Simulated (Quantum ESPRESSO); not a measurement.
# PtSe$_{2}$: projected density-of-states run (part 1 of 2)

The run: projected density-of-states run of PtSe$_{2}$ (P-3m1, 3 atoms in the cell). Method and program: Kohn-Sham DFT of a periodic cell, PBEsol, DFT+U, PseudoDojo 0.4.1 SR PBEsol standard, no spin polarisation (Quantum ESPRESSO 7.5).

The structure derives from an entry of the Crystallography Open Database.

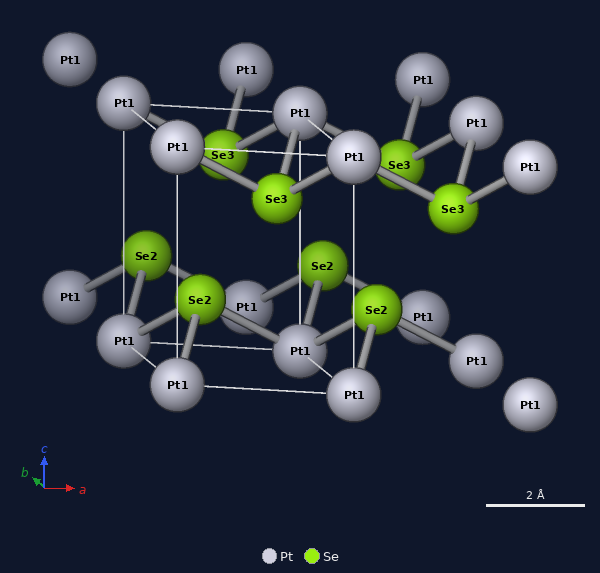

The structure as given in the input (ball-and-stick view of the cell of the calculation, repeated 2 × 2 × 1, seen slightly off an axis; atoms are numbered from 1 in the order of the input). Near neighbours in the crystal (not all of them lie inside the picture): Pt has 6 Se at 2.49 Å; Se has 3 Pt at 2.49 Å.

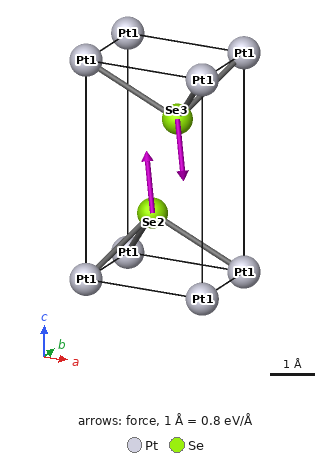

Forces on the atoms as pink arrows (ball-and-stick view of the cell of the calculation, seen slightly off an axis; atoms are numbered from 1 in the order of the input). The largest act on Se2, Se3 (1.14 eV/Å). 

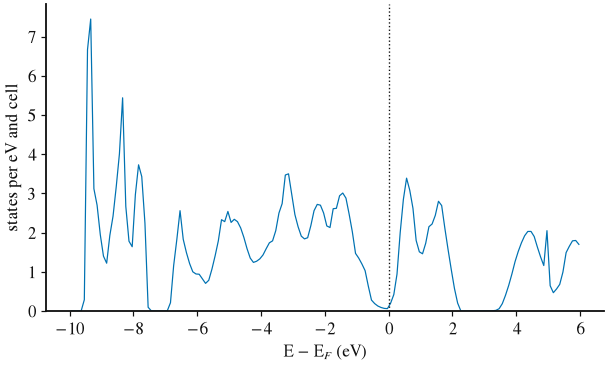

Density of states from the levels on the mesh of the run, whose fine structure reflects that mesh, with energies from the Fermi level of the run. At the top of the window the curve may fall because the computed bands end.

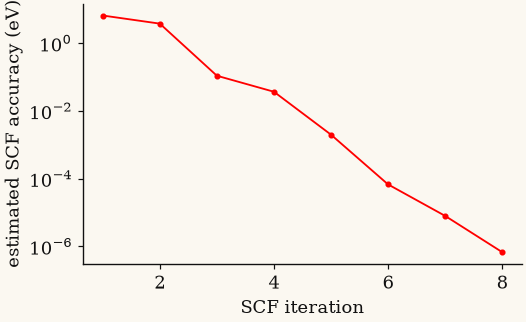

Convergence of the self-consistent field: estimated SCF accuracy against the iteration. The field takes 8 iterations in all.

The input and output of the run follow.

**The input**
```
&CONTROL
  calculation = 'scf'
  prefix = 'pwscf'
  outdir = './tmp'
  pseudo_dir = './pseudo'
  tprnfor = .true.
  disk_io = 'low'
/
&SYSTEM
  ibrav = 0
  nat = 3
  ntyp = 2
  ecutwfc = 86
  nbnd = 37
  occupations = 'smearing'
  smearing = 'gaussian'
  degauss = 0.00367493
  nosym = .true.
/
&ELECTRONS
  conv_thr = 1.2d-07
  electron_maxstep = 120
  mixing_beta = 0.3
  mixing_ndim = 12
  startingpot = 'file'
  mixing_fixed_ns = 8
/
ATOMIC_SPECIES
Pt   195.0840 Pt.upf
Se    78.9710 Se.upf
CELL_PARAMETERS angstrom
   3.7240002900    0.0000000000    0.0000000000
  -1.8620001500    3.2250788600    0.0000000000
   0.0000000000    0.0000000000    5.0619995800
ATOMIC_POSITIONS crystal
Pt     0.0000000000    0.0000000000    0.0000000000
Se     0.3333333333    0.6666666667    0.2500000000
Se     0.6666666667    0.3333333333    0.7500000000
K_POINTS automatic
3 3 2 0 0 0
HUBBARD {ortho-atomic}
U Pt-5d 7.0
```

**File nscf.in**
```
&CONTROL
  calculation = 'nscf'
  prefix = 'pwscf'
  outdir = './tmp'
  pseudo_dir = './pseudo'
  disk_io = 'low'
/
&SYSTEM
  ibrav = 0
  nat = 3
  ntyp = 2
  ecutwfc = 86
  nbnd = 37
  occupations = 'tetrahedra_opt'
  nosym = .true.
/
&ELECTRONS
  conv_thr = 1d-08
  electron_maxstep = 120
  mixing_beta = 0.3
  mixing_ndim = 12
  startingpot = 'file'
  mixing_fixed_ns = 8
/
ATOMIC_SPECIES
Pt   195.0840 Pt.upf
Se    78.9710 Se.upf
CELL_PARAMETERS angstrom
   3.7240002900    0.0000000000    0.0000000000
  -1.8620001500    3.2250788600    0.0000000000
   0.0000000000    0.0000000000    5.0619995800
ATOMIC_POSITIONS crystal
Pt     0.0000000000    0.0000000000    0.0000000000
Se     0.3333333333    0.6666666667    0.2500000000
Se     0.6666666667    0.3333333333    0.7500000000
K_POINTS automatic
5 5 3 0 0 0
HUBBARD {ortho-atomic}
U Pt-5d 7.0
```

**File projwfc.in**
```
&PROJWFC
  prefix = 'pwscf'
  outdir = './tmp'
  filpdos = 'p'
  Emin = -1
  Emax = 24
  DeltaE = 0.05
/
```

**File start.in**
```
&CONTROL
  calculation = 'scf'
  prefix = 'pwscf'
  outdir = './tmp'
  pseudo_dir = './pseudo'
  disk_io = 'nowf'
/
&SYSTEM
  ibrav = 0
  nat = 3
  ntyp = 2
  ecutwfc = 86
  nbnd = 37
  occupations = 'smearing'
  smearing = 'gaussian'
  degauss = 0.00367493
  nosym = .true.
/
&ELECTRONS
  conv_thr = 1.2d-07
  electron_maxstep = 1
  mixing_beta = 0.3
  mixing_ndim = 12
  scf_must_converge = .false.
/
ATOMIC_SPECIES
Pt   195.0840 Pt.upf
Se    78.9710 Se.upf
CELL_PARAMETERS angstrom
   3.7240002900    0.0000000000    0.0000000000
  -1.8620001500    3.2250788600    0.0000000000
   0.0000000000    0.0000000000    5.0619995800
ATOMIC_POSITIONS crystal
Pt     0.0000000000    0.0000000000    0.0000000000
Se     0.3333333333    0.6666666667    0.2500000000
Se     0.6666666667    0.3333333333    0.7500000000
K_POINTS automatic
3 3 2 0 0 0
HUBBARD {ortho-atomic}
U Pt-5d 7.0
```

Launch command:
```bash
OMP_NUM_THREADS=1 pw.x -in start.in > start.out
cp occup.txt tmp/pwscf.save/occup.txt
OMP_NUM_THREADS=1 pw.x -in pw.in > pw.out
OMP_NUM_THREADS=1 pw.x -in nscf.in > nscf.out
OMP_NUM_THREADS=1 projwfc.x -in projwfc.in > projwfc.out
```

**Output**
```
This program is part of the open-source Quantum ESPRESSO suite
     for quantum simulation of materials; please cite
         "P. Giannozzi et al., J. Phys.:Condens. Matter 21 395502 (2009);
         "P. Giannozzi et al., J. Phys.:Condens. Matter 29 465901 (2017);
         "P. Giannozzi et al., J. Chem. Phys. 152 154105 (2020);
          URL
     in publications or presentations arising from this work. More details at

     G-vector sticks info
     --------------------
     sticks:   dense  smooth     PW     G-vecs:    dense   smooth      PW
     Sum        1159    1159    349                44151    44151    6835

     Using Slab Decomposition

     bravais-lattice index     =            0
     lattice parameter (alat)  =       7.0373  a.u.
     unit-cell volume          =     410.2690 (a.u.)^3
     number of atoms/cell      =            3
     number of atomic types    =            2
     number of electrons       =        50.00
     number of Kohn-Sham states=           37
     kinetic-energy cutoff     =      86.0000  Ry
     charge density cutoff     =     344.0000  Ry
     scf convergence threshold =      1.2E-07
     mixing beta               =       0.3000
     number of iterations used =           12  plain     mixing
     Exchange-correlation= PBESOL
                           (   1   4  10   8   0   0   0)
     Hubbard projectors: ortho-atomic
     Hubbard parameters of DFT+U (Dudarev formulation) in eV:
     U(Pt-5d) =  7.0000

     Internal variables: lda_plus_u =T, lda_plus_u_kind = 0

     Internal variables: orbital_resolved =F, hub_pot_fix =F, apply_U = F

     celldm(1)=   7.037341  celldm(2)=   0.000000  celldm(3)=   0.000000
     celldm(4)=   0.000000  celldm(5)=   0.000000  celldm(6)=   0.000000

     crystal axes: (cart. coord. in units of alat)
               a(1) = (   1.000000   0.000000   0.000000 )
               a(2) = (  -0.500000   0.866025   0.000000 )
               a(3) = (   0.000000   0.000000   1.359291 )

     reciprocal axes: (cart. coord. in units 2 pi/alat)
               b(1) = (  1.000000  0.577350 -0.000000 )
               b(2) = (  0.000000  1.154701  0.000000 )
               b(3) = (  0.000000 -0.000000  0.735678 )

     PseudoPot. # 1 for Pt read from file:
     Pt.upf
     Pseudo is Norm-conserving + core correction, Zval = 18.0
     Generated using ONCVPSP code by D. R. Hamann
     Using radial grid of 1358 points,  8 beta functions with:
                l(1) =   0
                l(2) =   0
                l(3) =   1
                l(4) =   1
                l(5) =   2
                l(6) =   2
                l(7) =   3
                l(8) =   3

     PseudoPot. # 2 for Se read from file:
     Se.upf
     Pseudo is Norm-conserving + core correction, Zval = 16.0
     Generated using ONCVPSP code by D. R. Hamann
     Using radial grid of 1198 points,  6 beta functions with:
                l(1) =   0
                l(2) =   0
                l(3) =   1
                l(4) =   1
                l(5) =   2
                l(6) =   2

     atomic species   valence    mass     pseudopotential
     Pt               18.00   195.08400     Pt( 1.00)
     Se               16.00    78.97100     Se( 1.00)

     No symmetry found

   Cartesian axes

     site n.     atom                  positions (alat units)
         1        Pt     tau(   1) = (   0.0000000   0.0000000   0.0000000  )
         2        Se     tau(   2) = (  -0.0000000   0.5773503   0.3398227  )
         3        Se     tau(   3) = (   0.5000000   0.2886751   1.0194681  )

     number of k points=    10  Gaussian smearing, width (Ry)=  0.0037
                       cart. coord. in units 2pi/alat
        k(    1) = (   0.0000000   0.0000000   0.0000000), wk =   0.1111111
        k(    2) = (   0.0000000   0.0000000  -0.3678389), wk =   0.1111111
        k(    3) = (   0.0000000   0.3849002   0.0000000), wk =   0.2222222
        k(    4) = (   0.0000000   0.3849002  -0.3678389), wk =   0.2222222
        k(    5) = (   0.3333333   0.1924501   0.0000000), wk =   0.2222222
        k(    6) = (   0.3333333   0.1924501  -0.3678389), wk =   0.2222222
        k(    7) = (   0.3333333   0.5773503   0.0000000), wk =   0.2222222
        k(    8) = (   0.3333333   0.5773503  -0.3678389), wk =   0.2222222
        k(    9) = (   0.3333333  -0.1924501   0.0000000), wk =   0.2222222
        k(   10) = (   0.3333333  -0.1924501  -0.3678389), wk =   0.2222222

     Dense  grid:    44151 G-vectors     FFT dimensions: (  45,  45,  60)

     The initial density is read from file :
     ./tmp/pwscf.save/charge-density

     Number of Hubbard iterations with fixed ns =  8

     STARTING HUBBARD OCCUPATIONS:

     =================== HUBBARD OCCUPATIONS ===================
     ------------------------ ATOM    1 ------------------------
     Tr[ns(  1)] =   6.00020
     eigenvalues:
      -0.000  0.000  1.000  1.000  1.000
     eigenvectors (columns):
      -0.144  0.320 -0.766 -0.271 -0.465
       0.099  0.483  0.610 -0.199 -0.587
      -0.628 -0.082  0.053  0.688 -0.350
       0.133  0.783 -0.102  0.433  0.414
       0.747 -0.210 -0.166  0.475 -0.381
     occupation matrix ns (before diag.):
       0.876 -0.141 -0.064 -0.232  0.175
      -0.141  0.757  0.102 -0.391  0.028
      -0.064  0.102  0.599  0.148  0.452
      -0.232 -0.391  0.148  0.369  0.065
       0.175  0.028  0.452  0.065  0.398

     Number of occupied Hubbard levels =    6.0002

     Atomic wfc used for Hubbard projectors are orthogonalized

     Starting wfcs are   28 randomized atomic wfcs +    9 random wfcs

     Self-consistent Calculation

     iteration #  1     ecut=    86.00 Ry     beta= 0.30
     Davidson diagonalization with overlap
     c_bands:  1 eigenvalues not converged
     ethr =  1.00E-05,  avg # of iterations = 15.9

     =================== HUBBARD OCCUPATIONS ===================
     ------------------------ ATOM    1 ------------------------
     Tr[ns(  1)] =   7.67188
     eigenvalues:
       0.427  0.452  0.980  0.985  0.991
     eigenvectors (columns):
      -0.231 -0.170  0.160  0.216 -0.919
      -0.043 -0.599 -0.103  0.743  0.278
      -0.594  0.212 -0.775  0.035 -0.017
      -0.387 -0.687  0.079 -0.602  0.097
       0.665 -0.308 -0.598 -0.195 -0.260
     occupation matrix ns (before diag.):
       0.945 -0.061 -0.057 -0.113  0.060
      -0.061  0.794  0.053 -0.229 -0.083
      -0.057  0.053  0.761 -0.050  0.253
      -0.113 -0.229 -0.050  0.650  0.030
       0.060 -0.083  0.253  0.030  0.686

     Number of occupied Hubbard levels =    7.6719

     RESET ns to initial values (iter <= mixing_fixed_ns)

     total energy              =    -744.59007932 Ry
     estimated scf accuracy    <       0.48559335 Ry

     iteration #  2     ecut=    86.00 Ry     beta= 0.30
     Davidson diagonalization with overlap
     ethr =  9.71E-04,  avg # of iterations =  2.0

     RESET ns to initial values (iter <= mixing_fixed_ns)

     total energy              =    -744.69115084 Ry
     estimated scf accuracy    <       0.27902306 Ry

     iteration #  3     ecut=    86.00 Ry     beta= 0.30
     Davidson diagonalization with overlap
     ethr =  5.58E-04,  avg # of iterations =  1.0

     RESET ns to initial values (iter <= mixing_fixed_ns)

     total energy              =    -744.72217237 Ry
     estimated scf accuracy    <       0.00819597 Ry

     iteration #  4     ecut=    86.00 Ry     beta= 0.30
     Davidson diagonalization with overlap
     ethr =  1.64E-05,  avg # of iterations =  2.0

     RESET ns to initial values (iter <= mixing_fixed_ns)

     total energy              =    -744.72284272 Ry
     estimated scf accuracy    <       0.00268724 Ry

     iteration #  5     ecut=    86.00 Ry     beta= 0.30
     Davidson diagonalization with overlap
     ethr =  5.37E-06,  avg # of iterations =  1.8

     RESET ns to initial values (iter <= mixing_fixed_ns)

     total energy              =    -744.72316353 Ry
     estimated scf accuracy    <       0.00014512 Ry

     iteration #  6     ecut=    86.00 Ry     beta= 0.30
     Davidson diagonalization with overlap
     ethr =  2.90E-07,  avg # of iterations =  1.9

     RESET ns to initial values (iter <= mixing_fixed_ns)

     total energy              =    -744.72317489 Ry
     estimated scf accuracy    <       0.00000497 Ry
```

Cost: the Quantum ESPRESSO run behind this (3 atoms in its input) took 1.9 min of wall time on one thread of Arm Neoverse V2. The host was shared with other jobs, which can slow a run.
